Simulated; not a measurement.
# AlGaHCl (triplet): one geometry, many settings at a displaced geometry (v1)

Aim: run AlGaHCl (triplet) at one geometry under a spread of methods and options, and see what each costs and gives.

Program: an electronic-structure code, Gaussian basis. Level of theory: the settings change from run to run. These are calculated values, not measurements.

24 further runs of the same task are left out: 1 for a known fault of the program, 11 that didn't finish, 12 set aside as unsound or not needed.

**1. The geometry**

The geometry is a PBE0/def2-TZVP stationary point (not a proven minimum) with its atoms shifted at random (size 0.040 Å). No spin-orbit coupling is included. The filled d shell of Ga may be among the frozen orbitals whatever the setting's name suggests; the logs give the count.

4 atoms, charge 0, spin multiplicity 3.

Atoms are counted from 1 here; the program's logs count them from 0.

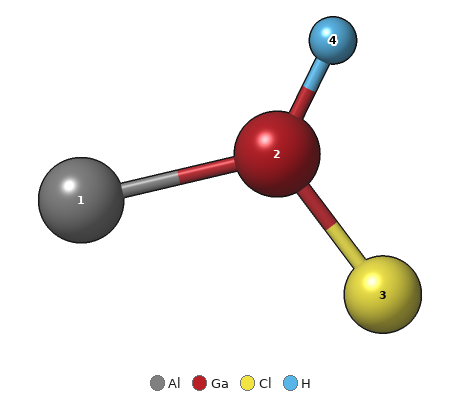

The geometry (aluminium grey, gallium red, chlorine yellow, hydrogen blue); atoms are numbered from 1 in the order of the file.

**2. BCCD on ROHF/cc-pVDZ**

Input file in.yaml:

```yaml
crystal:
  periodic: [false, false, false]
  atoms:
    - {symbol: Al, position_ang: [-0.011690, -0.734542, 2.154723]}
    - {symbol: Ga, position_ang: [-0.012524, 0.581526, 0.051088]}
    - {symbol: Cl, position_ang: [0.035440, -0.645227, -1.736003]}
    - {symbol: H, position_ang: [-0.067336, 2.131691, -0.152069]}
basis:
  gaussian: {orbitals: cc-pVDZ}
magnetization: {spin_polarized: false, initial_magnetization: 2}
hamiltonian: {pseudopotentials: {relativity: scalar}}
correlation: {method: bccd, electrons: outside_noble_gas}
output: {forces: true}
```

Started as:

```
$ dft run in.yaml --threads 1 --pin off --events-out ev --progress --plain --max-ram 2393MiB
```

Log:

```text
Functional definition: HF
  name "HF"
  cite "Fock, Z. Phys. 61, 126 (1930) doi:10.1007/BF01340294"
  parent pbe
  exchange = exact_x
  correlation = 0
741 factors; integrals over basis functions are off by at most 8.6e-4 eV
mean field evaluation 1: about -71888.2352 eV, gradient 1.3e1 eV
mean field evaluation 2: about -71888.2416 eV, gradient 1.3e1 eV
mean field evaluation 4: about -71889.6246 eV, gradient 1.6e0 eV
mean field evaluation 8: about -71889.7951 eV, gradient 1.5e-1 eV
mean field evaluation 16: about -71889.6170 eV, gradient 1.6e0 eV
mean field evaluation 32: about -71889.7452 eV, gradient 1.8e0 eV
mean field evaluation 64: about -71887.3404 eV, gradient 1.4e-1 eV
mean field evaluation 96: about -71885.4528 eV, gradient 1.5e0 eV
mean field evaluation 128: about -71886.6569 eV, gradient 8.2e-1 eV
mean field evaluation 160: about -71887.3415 eV, gradient 1.5e-1 eV
mean field evaluation 192: about -71886.6419 eV, gradient 4.5e-2 eV
mean field -71889.79519837 eV, -2641.9012448866 hartree, gradient 2.0e-6 eV, S^2 2.000000; 7 other end points of the search recorded, 0 dependent functions left out
mean field evaluation 224: about -71889.8742 eV, gradient 1.8e-1 eV
determinant -71889.79519837 eV, -2641.9012448866 hartree, with singles and doubles -71896.88075090 eV, -2642.1616341394 hartree
determinant -71889.41534716 eV, -2641.8872856122 hartree, with singles and doubles -71896.37268296 eV, -2642.1429629871 hartree
determinant -71887.33966104 eV, -2641.8110055542 hartree, with singles and doubles -71894.80325556 eV, -2642.0852875940 hartree
determinant -71886.64858159 eV, -2641.7856088528 hartree, with singles and doubles -71894.12118841 eV, -2642.0602220886 hartree
determinant -71889.79519837 eV, -2641.9012448866 hartree, with singles and doubles -71896.88215918 eV, -2642.1616858927 hartree
determinant -71889.41534716 eV, -2641.8872856122 hartree, with singles and doubles -71896.37391948 eV, -2642.1430084283 hartree
24 core orbitals not correlated: weight in the atoms' cores, before any rotation towards them, 0.984 or more for the frozen orbitals, at most 0.018 for the correlated occupied ones
reference -71889.79519837 eV, -2641.9012448866 hartree; 8, 6 occupied and 36, 38 virtual orbitals, 741 factors
second order -6.05427600 eV of doubles, -0.04073959 eV of singles
cycle   1  -7.09523259 eV  change   -8.3e-3 eV  update   1.3e-2
cycle   2  -7.08907655 eV  change    6.2e-3 eV  update   6.3e-3
cycle   3  -7.08580392 eV  change    3.3e-3 eV  update   4.0e-3
cycle   4  -7.08750036 eV  change   -1.7e-3 eV  update   2.2e-3
cycle   5  -7.08854171 eV  change   -1.0e-3 eV  update   8.7e-4
cycle   6  -7.08863705 eV  change   -9.5e-5 eV  update   3.4e-4
cycle   7  -7.08867878 eV  change   -4.2e-5 eV  update   1.6e-4
cycle   8  -7.08869252 eV  change   -1.4e-5 eV  update   5.7e-5
cycle   9  -7.08867819 eV  change    1.4e-5 eV  update   2.4e-5
cycle  10  -7.08867431 eV  change    3.9e-6 eV  update   1.0e-5
cycle  11  -7.08867278 eV  change    1.5e-6 eV  update   4.3e-6
cycle  12  -7.08867143 eV  change    1.3e-6 eV  update   2.1e-6
cycle  13  -7.08867168 eV  change   -2.5e-7 eV  update   1.0e-6
cycle  14  -7.08867168 eV  change    8.0e-9 eV  update   6.4e-7
cycle  15  -7.08867167 eV  change    7.2e-9 eV  update   4.9e-7
cycle  16  -7.08867169 eV  change   -1.9e-8 eV  update   3.8e-7
cycle  17  -7.08867175 eV  change   -5.9e-8 eV  update   3.0e-7
cycle  18  -7.08867174 eV  change    1.0e-8 eV  update   2.3e-7
cycle  19  -7.08867175 eV  change   -8.7e-9 eV  update   1.8e-7
the calculation of the forces begins
Total energy: -71896.88387011 eV, -2642.1617487684 hartree
Relativity: scalar
Atom 0 at    -0.011690    -0.734542     2.154723 Å, force     0.006183    -0.164053     0.300059 eV/Å
Atom 1 at    -0.012524     0.581526     0.051088 Å, force    -0.026376     0.222770    -0.098730 eV/Å
Atom 2 at     0.035440    -0.645227    -1.736003 Å, force     0.014410    -0.193932    -0.245231 eV/Å
Atom 3 at    -0.067336     2.131691    -0.152069 Å, force     0.005783     0.135215     0.043902 eV/Å
Dipole moment:    -0.006248     0.069141     0.586526 e Å
```

Run time: 21 s. Hardware: 1 thread of Arm Neoverse V2, shared host.

From the report: correlation -7.0887 eV; largest double amplitude 0.08.

**3. HF/cc-pVDZ**

in.yaml: that of step 2 with these lines changed.

```diff
@@ -10,4 +10,3 @@
 magnetization: {spin_polarized: false, initial_magnetization: 2}
-hamiltonian: {pseudopotentials: {relativity: scalar}}
-correlation: {method: bccd, electrons: outside_noble_gas}
-output: {forces: true}
+hamiltonian: {xc: hf}
+output: {orbitals: {seedname: orbitals}}
```

Launched as before.

Log:

```text
Functional definition: HF
  name "HF"
  cite "Fock, Z. Phys. 61, 126 (1930) doi:10.1007/BF01340294"
  parent pbe
  exchange = exact_x
  correlation = 0
742 factors; integrals over basis functions are off by at most 8.5e-4 eV
mean field evaluation 1: about -71434.5324 eV, gradient 1.3e1 eV
mean field evaluation 2: about -71434.5393 eV, gradient 1.3e1 eV
mean field evaluation 4: about -71435.9257 eV, gradient 1.6e0 eV
mean field evaluation 8: about -71436.0927 eV, gradient 1.4e-1 eV
mean field evaluation 16: about -71435.8657 eV, gradient 1.5e0 eV
mean field evaluation 32: about -71435.9423 eV, gradient 4.6e-1 eV
mean field evaluation 64: about -71436.0923 eV, gradient 1.6e-1 eV
mean field -71436.09292409 eV, -2625.2279938372 hartree, gradient 1.5e-5 eV, S^2 2.000000; 2 other end points of the search recorded, 0 dependent functions left out
reference -71436.09292409 eV, -2625.2279938372 hartree; 32, 30 occupied and 36, 38 virtual orbitals, 742 factors
Total energy: -71436.09292409 eV, -2625.2279938372 hartree
```

It took 2.5 s on 1 thread of Arm Neoverse V2, shared host.

**4. CCSD(T) on ROHF/cc-pVDZ**

in.yaml: that of step 3 with these lines changed.

```diff
@@ -10,3 +10,3 @@
 magnetization: {spin_polarized: false, initial_magnetization: 2}
-hamiltonian: {xc: hf}
-output: {orbitals: {seedname: orbitals}}
+correlation: {method: ccsd_t, electrons: valence}
+output: {forces: true}
```

Launched as before.

Log:

```text
Functional definition: HF
  name "HF"
  cite "Fock, Z. Phys. 61, 126 (1930) doi:10.1007/BF01340294"
  parent pbe
  exchange = exact_x
  correlation = 0
742 factors; integrals over basis functions are off by at most 8.5e-4 eV
mean field evaluation 1: about -71434.5324 eV, gradient 1.3e1 eV
mean field evaluation 2: about -71434.5393 eV, gradient 1.3e1 eV
mean field evaluation 4: about -71435.9257 eV, gradient 1.6e0 eV
mean field evaluation 8: about -71436.0927 eV, gradient 1.4e-1 eV
mean field evaluation 16: about -71435.9173 eV, gradient 1.6e0 eV
mean field evaluation 32: about -71436.0439 eV, gradient 1.8e0 eV
mean field evaluation 64: about -71433.6726 eV, gradient 9.4e-2 eV
mean field evaluation 96: about -71431.7344 eV, gradient 1.5e0 eV
mean field evaluation 128: about -71432.9448 eV, gradient 8.0e-1 eV
mean field evaluation 160: about -71432.9274 eV, gradient 4.4e-2 eV
mean field -71436.09292409 eV, -2625.2279938372 hartree, gradient 3.1e-6 eV, S^2 2.000000; 7 other end points of the search recorded, 0 dependent functions left out
mean field evaluation 192: about -71436.1695 eV, gradient 1.8e-1 eV
determinant -71436.09292409 eV, -2625.2279938372 hartree, with singles and doubles -71443.71892025 eV, -2625.5082440273 hartree
determinant -71435.70763668 eV, -2625.2138347864 hartree, with singles and doubles -71443.20246890 eV, -2625.4892647902 hartree
determinant -71433.67234301 eV, -2625.1390391235 hartree, with singles and doubles -71441.65089160 eV, -2625.4322453760 hartree
determinant -71432.93541180 eV, -2625.1119574010 hartree, with singles and doubles -71440.96663569 eV, -2625.4070994352 hartree
determinant -71436.09292409 eV, -2625.2279938372 hartree, with singles and doubles -71443.72013551 eV, -2625.5082886870 hartree
determinant -71435.70763668 eV, -2625.2138347864 hartree, with singles and doubles -71443.20356530 eV, -2625.4893050822 hartree
19 core orbitals not correlated: weight in the atoms' cores, before any rotation towards them, 1.000 or more for the frozen orbitals, at most 0.000 for the correlated occupied ones
reference -71436.09292409 eV, -2625.2279938372 hartree; 13, 11 occupied and 36, 38 virtual orbitals, 742 factors
second order -6.59589670 eV of doubles, -0.04067654 eV of singles
cycle   1  -7.62721314 eV  change   -1.7e-6 eV  update   2.0e-6
cycle   2  -7.62721483 eV  change   -1.7e-6 eV  update   1.4e-6
cycle   3  -7.62721577 eV  change   -9.4e-7 eV  update   9.4e-7
cycle   4  -7.62721542 eV  change    3.5e-7 eV  update   5.6e-7
cycle   5  -7.62721548 eV  change   -6.4e-8 eV  update   4.5e-7
cycle   6  -7.62721576 eV  change   -2.7e-7 eV  update   3.6e-7
cycle   7  -7.62721582 eV  change   -6.2e-8 eV  update   2.7e-7
cycle   8  -7.62721575 eV  change    6.9e-8 eV  update   1.7e-7
perturbative correction -0.24233193 eV, -0.0089055343 hartree
the calculation of the forces begins
Total energy: -71443.96247177 eV, -2625.5171943805 hartree
Atom 0 at    -0.011690    -0.734542     2.154723 Å, force     0.005976    -0.151003     0.279329 eV/Å
Atom 1 at    -0.012524     0.581526     0.051088 Å, force    -0.029412     0.313285    -0.049992 eV/Å
Atom 2 at     0.035440    -0.645227    -1.736003 Å, force     0.015679    -0.232007    -0.290223 eV/Å
Atom 3 at    -0.067336     2.131691    -0.152069 Å, force     0.007757     0.069726     0.060886 eV/Å
Dipole moment:    -0.005808     0.050599     0.571956 e Å
```

It took 44 s on 1 thread of Arm Neoverse V2, shared host; peak memory 0.3 GiB.

From the report: correlation -7.8695 eV; T1 0.028; largest double amplitude 0.08.

**5. CISD/6-31G***

in.yaml: that of step 4 with these lines changed.

```diff
@@ -8,5 +8,5 @@
 basis:
-  gaussian: {orbitals: cc-pVDZ}
+  gaussian: {orbitals: "6-31G*"}
 magnetization: {spin_polarized: false, initial_magnetization: 2}
-correlation: {method: ccsd_t, electrons: valence}
+correlation: {active_space: {ras: {orbitals: [6, 2, 43], electrons: 14, max_holes: 2, max_particles: 2}, fixed_orbitals: true}}
 output: {forces: true}
```

The command is unchanged.

Log:

```text
Functional definition: HF
  name "HF"
  cite "Fock, Z. Phys. 61, 126 (1930) doi:10.1007/BF01340294"
  parent pbe
  exchange = exact_x
  correlation = 0
672 factors; integrals over basis functions are off by at most 6.5e-4 eV
mean field evaluation 1: about -71426.6363 eV, gradient 1.3e1 eV
mean field evaluation 2: about -71426.6699 eV, gradient 1.3e1 eV
mean field evaluation 4: about -71428.0933 eV, gradient 1.9e0 eV
mean field evaluation 8: about -71428.2152 eV, gradient 7.7e-1 eV
mean field evaluation 16: about -71428.2831 eV, gradient 1.3e-5 eV
mean field evaluation 32: about -71427.9016 eV, gradient 2.8e-3 eV
mean field -71428.28310892 eV, -2624.9409884237 hartree, gradient 1.8e-6 eV, S^2 2.000000; 4 other end points of the search recorded, 0 dependent functions left out
reference -71428.28310892 eV, -2624.9409884237 hartree; 32, 30 occupied and 43, 45 virtual orbitals, 672 factors
state -71434.26446497 eV, -2625.1607992041 hartree
the calculation of the forces begins
Total energy: -71434.26446497 eV, -2625.1607992041 hartree
Atom 0 at    -0.011690    -0.734542     2.154723 Å, force     0.006684    -0.054260     0.118146 eV/Å
Atom 1 at    -0.012524     0.581526     0.051088 Å, force    -0.023458    -0.022345     0.165571 eV/Å
Atom 2 at     0.035440    -0.645227    -1.736003 Å, force     0.015092    -0.199078    -0.281217 eV/Å
Atom 3 at    -0.067336     2.131691    -0.152069 Å, force     0.001681     0.275684    -0.002500 eV/Å
Dipole moment:    -0.007340     0.103114     0.604755 e Å
```

Run time: 23 s. Hardware: 1 thread of Arm Neoverse V2, shared host; peak memory 0.39 GiB.

From the report: 574,587 determinants.

**6. CCSDT(Q)/B on ROHF/STO-3G**

in.yaml: that of step 5 with these lines changed.

```diff
@@ -8,5 +8,4 @@
 basis:
-  gaussian: {orbitals: "6-31G*"}
+  gaussian: {orbitals: STO-3G}
 magnetization: {spin_polarized: false, initial_magnetization: 2}
-correlation: {active_space: {ras: {orbitals: [6, 2, 43], electrons: 14, max_holes: 2, max_particles: 2}, fixed_orbitals: true}}
-output: {forces: true}
+correlation: {method: ccsdt_q_b, electrons: valence}
```

Same command.

Log:

```text
Functional definition: HF
  name "HF"
  cite "Fock, Z. Phys. 61, 126 (1930) doi:10.1007/BF01340294"
  parent pbe
  exchange = exact_x
  correlation = 0
567 factors; integrals over basis functions are off by at most 4.4e-8 eV
mean field evaluation 1: about -70612.3341 eV, gradient 1.4e1 eV
mean field evaluation 2: about -70612.3554 eV, gradient 1.4e1 eV
mean field evaluation 4: about -70615.7412 eV, gradient 8.8e0 eV
mean field evaluation 8: about -70617.7020 eV, gradient 1.1e1 eV
mean field evaluation 16: about -70619.1598 eV, gradient 2.6e-3 eV
mean field evaluation 32: about -70615.7406 eV, gradient 8.7e0 eV
mean field evaluation 64: about -70619.1732 eV, gradient 3.1e-1 eV
mean field evaluation 96: about -70619.1895 eV, gradient 3.1e-2 eV
mean field evaluation 128: about -70618.8758 eV, gradient 3.5e0 eV
mean field evaluation 160: about -70616.6933 eV, gradient 2.5e0 eV
mean field evaluation 192: about -70613.1510 eV, gradient 6.4e0 eV
mean field evaluation 224: about -70610.7441 eV, gradient 1.2e0 eV
mean field -70619.18867414 eV, -2595.2073163692 hartree, gradient 2.0e-6 eV, S^2 2.000000; 9 other end points of the search recorded, 0 dependent functions left out
mean field evaluation 256: about -70619.2521 eV, gradient 4.1e-1 eV
mean field evaluation 288: about -70616.8968 eV, gradient 1.7e0 eV
19 core orbitals not correlated: weight in the atoms' cores, before any rotation towards them, 0.999 or more for the frozen orbitals, at most 0.001 for the correlated occupied ones
reference -70619.18867414 eV, -2595.2073163692 hartree; 13, 11 occupied and 5, 7 virtual orbitals, 567 factors
second order -1.26599527 eV of doubles, -0.03421465 eV of singles
cycle   1  -1.72582183 eV  change   -4.2e-1 eV  update   7.5e-2
cycle   2  -2.03286825 eV  change   -3.1e-1 eV  update   3.4e-2
cycle   3  -2.05111207 eV  change   -1.8e-2 eV  update   9.0e-3
cycle   4  -2.05422341 eV  change   -3.1e-3 eV  update   4.4e-3
cycle   5  -2.05645141 eV  change   -2.2e-3 eV  update   2.4e-3
cycle   6  -2.05754379 eV  change   -1.1e-3 eV  update   1.7e-3
cycle   7  -2.05767985 eV  change   -1.4e-4 eV  update   1.2e-3
cycle   8  -2.05825941 eV  change   -5.8e-4 eV  update   1.0e-3
cycle   9  -2.05911738 eV  change   -8.6e-4 eV  update   7.3e-4
cycle  10  -2.05892274 eV  change    1.9e-4 eV  update   6.8e-4
cycle  11  -2.05900409 eV  change   -8.1e-5 eV  update   6.3e-4
cycle  12  -2.05888138 eV  change    1.2e-4 eV  update   5.0e-4
cycle  13  -2.05890080 eV  change   -1.9e-5 eV  update   5.2e-4
cycle  14  -2.05902942 eV  change   -1.3e-4 eV  update   5.2e-4
cycle  15  -2.05911286 eV  change   -8.3e-5 eV  update   5.5e-4
cycle  16  -2.05913840 eV  change   -2.6e-5 eV  update   3.4e-4
cycle  17  -2.05911815 eV  change    2.0e-5 eV  update   2.7e-4
cycle  18  -2.05909749 eV  change    2.1e-5 eV  update   2.2e-4
cycle  19  -2.05909214 eV  change    5.4e-6 eV  update   1.7e-4
cycle  20  -2.05910147 eV  change   -9.3e-6 eV  update   1.2e-4
cycle  21  -2.05911653 eV  change   -1.5e-5 eV  update   8.6e-5
cycle  22  -2.05912518 eV  change   -8.6e-6 eV  update   9.0e-5
cycle  23  -2.05913006 eV  change   -4.9e-6 eV  update   1.1e-4
cycle  24  -2.05912860 eV  change    1.5e-6 eV  update   9.7e-5
cycle  25  -2.05912535 eV  change    3.3e-6 eV  update   8.8e-5
cycle  26  -2.05912664 eV  change   -1.3e-6 eV  update   9.3e-5
cycle  27  -2.05913836 eV  change   -1.2e-5 eV  update   1.2e-4
cycle  28  -2.05915651 eV  change   -1.8e-5 eV  update   1.4e-4
cycle  29  -2.05917497 eV  change   -1.8e-5 eV  update   1.3e-4
cycle  30  -2.05918708 eV  change   -1.2e-5 eV  update   1.4e-4
cycle  31  -2.05919330 eV  change   -6.2e-6 eV  update   1.3e-4
cycle  32  -2.05918891 eV  change    4.4e-6 eV  update   1.6e-4
cycle   1  -2.05918960 eV  update   2.4e-4
cycle   2  -2.05919010 eV  change   -5.0e-7 eV  update   2.5e-4
cycle   3  -2.05919255 eV  change   -2.5e-6 eV  update   8.8e-5
cycle   4  -2.05919167 eV  change    8.8e-7 eV  update   6.3e-5
cycle   5  -2.05918690 eV  change    4.8e-6 eV  update   3.8e-5
cycle   6  -2.05918538 eV  change    1.5e-6 eV  update   3.8e-5
cycle   7  -2.05918611 eV  change   -7.2e-7 eV  update   1.5e-5
cycle   8  -2.05918650 eV  change   -3.9e-7 eV  update   2.1e-5
cycle   9  -2.05918574 eV  change    7.5e-7 eV  update   1.4e-5
cycle  10  -2.05918534 eV  change    4.0e-7 eV  update   1.5e-5
cycle  11  -2.05918441 eV  change    9.3e-7 eV  update   1.3e-5
cycle  12  -2.05918489 eV  change   -4.8e-7 eV  update   1.1e-5
cycle  13  -2.05918680 eV  change   -1.9e-6 eV  update   1.5e-5
cycle  14  -2.05918939 eV  change   -2.6e-6 eV  update   2.0e-5
cycle  15  -2.05919044 eV  change   -1.1e-6 eV  update   3.5e-5
cycle  16  -2.05919051 eV  change   -7.1e-8 eV  update   3.1e-5
cycle  17  -2.05919051 eV  change    9.2e-9 eV  update   2.5e-5
cycle  18  -2.05918982 eV  change    6.8e-7 eV  update   2.1e-5
cycle  19  -2.05919127 eV  change   -1.4e-6 eV  update   3.3e-5
cycle  20  -2.05919757 eV  change   -6.3e-6 eV  update   2.7e-5
cycle  21  -2.05919749 eV  change    8.1e-8 eV  update   1.5e-5
cycle  22  -2.05919665 eV  change    8.4e-7 eV  update   1.1e-5
cycle  23  -2.05919276 eV  change    3.9e-6 eV  update   1.0e-5
cycle  24  -2.05919159 eV  change    1.2e-6 eV  update   1.1e-5
cycle  25  -2.05919305 eV  change   -1.5e-6 eV  update   1.4e-5
cycle  26  -2.05919492 eV  change   -1.9e-6 eV  update   1.8e-5
cycle  27  -2.05919585 eV  change   -9.3e-7 eV  update   1.5e-5
cycle  28  -2.05919619 eV  change   -3.4e-7 eV  update   9.8e-6
cycle  29  -2.05919595 eV  change    2.4e-7 eV  update   6.2e-6
cycle  30  -2.05919567 eV  change    2.8e-7 eV  update   7.8e-6
cycle  31  -2.05919540 eV  change    2.7e-7 eV  update   4.2e-6
cycle  32  -2.05919550 eV  change   -9.2e-8 eV  update   4.0e-6
cycle  33  -2.05919599 eV  change   -4.9e-7 eV  update   3.0e-6
cycle  34  -2.05919661 eV  change   -6.3e-7 eV  update   2.4e-6
perturbative correction -0.00055049 eV, -0.0000202301 hartree
Total energy: -70621.24842124 eV, -2595.2830106790 hartree
```

Run time: 15 s. Hardware: 1 thread of Arm Neoverse V2, shared host; peak memory 0.29 GiB.

From the report: correlation -2.0597 eV; T1 0.012; largest double amplitude 0.07.

**7. The runs in one table**

Where basis and cores are those of an earlier UCCSDT(Q)/cc-pVDZ run (-71443.4186 eV), and the state is the same kind, the miss against it is given.

| level | correlated | functions | energy (eV) | from UCCSDT(Q) (meV) | time |
| --- | --- | --- | --- | --- | --- |
| BCCD on ROHF/cc-pVDZ (relativity set) | outside noble gas | 68 | -71896.8839 |  | 21 s |
| HF/cc-pVDZ |  | 68 | -71436.0929 | 7325.7 | 2.5 s |
| CCSD(T) on ROHF/cc-pVDZ | valence | 68 | -71443.9625 |  | 44 s |
| CISD/6-31G* | outside noble gas | 75 | -71434.2645 |  | 23 s |
| CCSDT(Q)/B on ROHF/STO-3G | valence | 37 | -70621.2484 |  | 15 s |

**8. What came out**

| quantity | value |
| --- | --- |
| runs | 5 |
| quickest | HF/cc-pVDZ, 2.5 s |
| slowest | CCSD(T) on ROHF/cc-pVDZ, 44 s |

Total energies in different bases, with other cores or another treatment of relativity can't be set against each other. CCSD(T) on ROHF/cc-pVDZ took 18 times as long as HF/cc-pVDZ; the jobs differ in more than the method. Hartree-Fock, CASSCF and CASCI lack dynamic correlation by design.
